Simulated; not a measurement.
# SiNH3 (singlet): inputs that go wrong at scale of all distances = 1.274

2 inputs are run for SiNH3 (singlet) as typed; the log has to tell whether the result can be used and what must change.

Program: an electronic-structure code, Gaussian basis. Level of theory: the settings change from run to run. These are calculated values, not measurements.

10 further runs of the same task are left out: 1 for a known fault of the program, 7 that didn't finish, 2 set aside as unsound or not needed.

**1. The system**

The geometry derives from a PBE0/def2-TZVP stationary point (not a proven minimum). All distances are scaled together.

5 atoms, charge 0, spin multiplicity 1.

Atoms are counted from 1 here; the program's logs count them from 0.

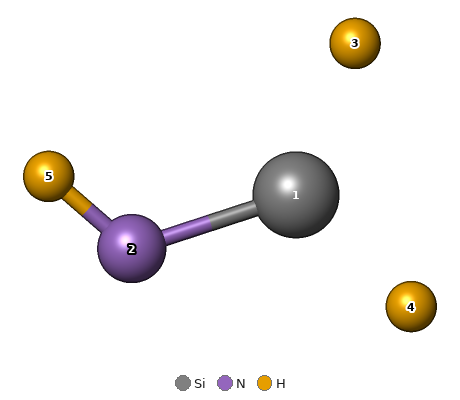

The geometry (silicon grey, nitrogen purple, hydrogen amber); atoms are numbered from 1 in the order of the file.

**2. Input 1**

Input file in.yaml:

```yaml
crystal:
  periodic: [false, false, false]
  atoms:
    - {symbol: Si, position_ang: [0.000000, -0.037914, 0.642718]}
    - {symbol: N, position_ang: [0.000000, 0.145497, -1.378167]}
    - {symbol: H, position_ang: [0.000000, -1.607796, 1.710608]}
    - {symbol: H, position_ang: [0.000000, 1.534590, 1.675348]}
    - {symbol: H, position_ang: [0.000000, -0.892222, -2.143303]}
basis:
  gaussian: {orbitals: STO-3G}
correlation: {active_space: {window: {electrons: 2, orbitals: 2}, places: [1, 2]}}
scf: {omitted_lower_state_checks: [cluster_reference]}
```

Launch:

```
$ dft run in.yaml --threads 1 --pin off --events-out ev --progress --plain --max-ram 2393MiB
```

Standard output:

```text
Error: invalid value for `correlation.active_space`: name one of window, places and ras
```

Wall time 0.03 s (1 thread of Intel Xeon Platinum 8488C, shared host).

What is wrong: The run was refused. The active space is defined twice. Cure: keep one definition.

**3. Input 2**

Input file in.yaml:

```yaml
crystal:
  periodic: [false, false, false]
  atoms:
    - {symbol: Si, position_ang: [0.000000, -0.037914, 0.642718]}
    - {symbol: N, position_ang: [0.000000, 0.145497, -1.378167]}
    - {symbol: H, position_ang: [0.000000, -1.607796, 1.710608]}
    - {symbol: H, position_ang: [0.000000, 1.534590, 1.675348]}
    - {symbol: H, position_ang: [0.000000, -0.892222, -2.143303]}
basis:
  gaussian: {orbitals: 6-31G}
correlation: {method: fic_mrcisd_q, electrons: outside_noble_gas, active_space: {window: {electrons: 2, orbitals: 2}, states: [{multiplicity: 1, irrep: T2g, weights: [1]}]}}
accuracy: high
scf: {omitted_lower_state_checks: [cluster_reference]}
```

The command is unchanged.

Standard output:

```text
Functional definition: HF
  name "HF"
  cite "Fock, Z. Phys. 61, 126 (1930) doi:10.1007/BF01340294"
  parent pbe
  exchange = exact_x
  correlation = 0
these checks for a lower state are left out or cut short: cluster_reference
the irreps are read with x along [0.000, 1.000, 0.000], y along [0.000, 0.000, 1.000] and z along [1.000, 0.000, 0.000] of the geometry given
660 factors; integrals over basis functions are off by at most 3.7e-9 eV
mean field evaluation 1: about -9377.9191 eV, gradient 3.8e1 eV
mean field evaluation 2: about -9377.9191 eV, gradient 3.8e1 eV
mean field evaluation 4: about -9382.2298 eV, gradient 2.8e0 eV
mean field evaluation 8: about -9382.2947 eV, gradient 2.7e-1 eV
mean field evaluation 16: about -9382.2992 eV, gradient 1.6e-8 eV
mean field evaluation 32: about -9379.5865 eV, gradient 6.4e0 eV
mean field -9382.29919501 eV, -344.7931358656 hartree, gradient 1.6e-8 eV, S^2 0.000000; 5 other end points of the search recorded, 0 dependent functions left out; unrestricted orbitals would lower it
reference -9382.29919501 eV, -344.7931358656 hartree; 12, 12 occupied and 16, 16 virtual orbitals, 660 factors
Error: the irrep T2g is not accepted for these orbitals, which take A', A'', or 1 to 2
```

Run time: 0.48 s. Hardware: 1 thread of Intel Xeon Platinum 8488C, shared host.

**Diagnosis.** The run stopped with an error. The symmetry label isn't in the molecule's group. To mend it, name an irrep that the log lists.

**4. Summary**

```
input                level                ended                                             cause    time
    1   CASSCF(2,2)/STO-3G              refused                 the active space is defined twice  0.03 s
    2  MRCISD+Q(2,2)/6-31G  stopped by an error  the symmetry label isn't in the molecule's group  0.48 s
```

1 refused, 1 stopped by an error.
